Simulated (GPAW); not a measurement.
The O K edge of atom 2 in LiTiO2 (R3m), with 3 Ti at 2.07 Å and 3 Li at 2.13 Å (octahedral, site symmetry 3m), was computed in 2 ways: excited-electron core hole (neutral cell) and no core hole. Program and functional: GPAW, LDA, Gaussian full width 0.9 eV up to 4 eV, rising linearly to 3.5 eV at 25 eV; cells of 4 and 28 atoms (the run without a hole in the smaller).

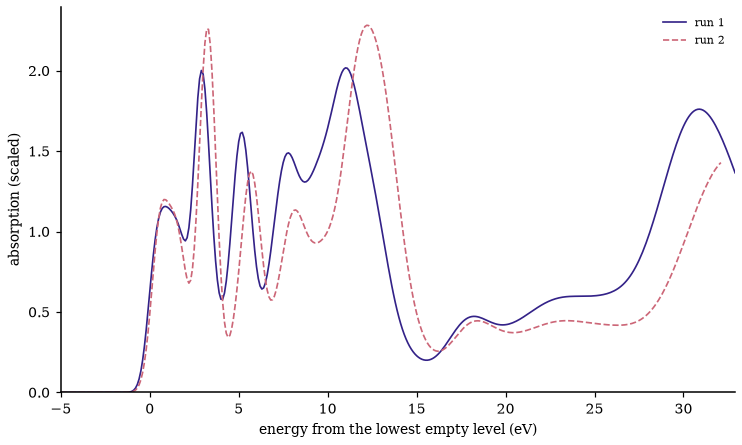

Each run is counted from its own lowest empty level or Fermi level and scaled to a mean of 1 over its first 20 eV.

Which run is which?

Run 1: excited-electron core hole (neutral cell) (area from −2 to 6 eV 7.3, main maxima 0.9 eV (1.16), 2.9 eV (2.00), 5.2 eV (1.62), 7.8 eV (1.49) and 11.0 eV (2.02)). Run 2: no core hole (area from −2 to 6 eV 6.7, main maxima 0.8 eV (1.20), 3.2 eV (2.26), 5.7 eV (1.38) and 12.2 eV (2.28)). With each curve scaled to its own mean, the area from −2 to 6 eV with the hole is 7.3 against 6.7, and the centre of weight from −1 to 20 eV moves by -0.6 eV (first and strongest maxima below 20 eV: 0.8 eV (1.20), 3.2 eV (2.26), 5.7 eV (1.38) and 12.2 eV (2.28) without the hole, 0.9 eV (1.16), 2.9 eV (2.00), 5.2 eV (1.62) and 11.0 eV (2.02) with it); the shape changes all the same, by 40 % r.m.s.

Run times and hardware (GPAW, LDA, LiTiO2, cutoff 500 eV), all on 4 MPI ranks of Arm Neoverse V2, shared host:

| run | atoms | k-mesh | spectrum's k-mesh | empty bands | core hole | wall time |
| --- | --- | --- | --- | --- | --- | --- |
| SCF | 4 | 10×10×10 | – | – | – | 65 s |
| core-level spectrum | 4 | 13×13×13 | 8×8×8 | 31 | – | 4.4 min |
| core-level spectrum | 28 | 3×3×3 | 4×4×4 | 198 | XCH | 12 min |

[Hosts, paths, dates, database ids (printed as entryN), source tags and the programs' standing remarks are cut or masked in the printed files.]

[Lists of maxima count a maximum above −3 eV only where it reaches 4 % of the highest in the window and stands out from its surroundings by 2 % of it (1.5 % where it reaches 55 %); shoulders and weaker maxima are passed over, and of the rest the first, up to two pre-edge ones and the few strongest are named.]
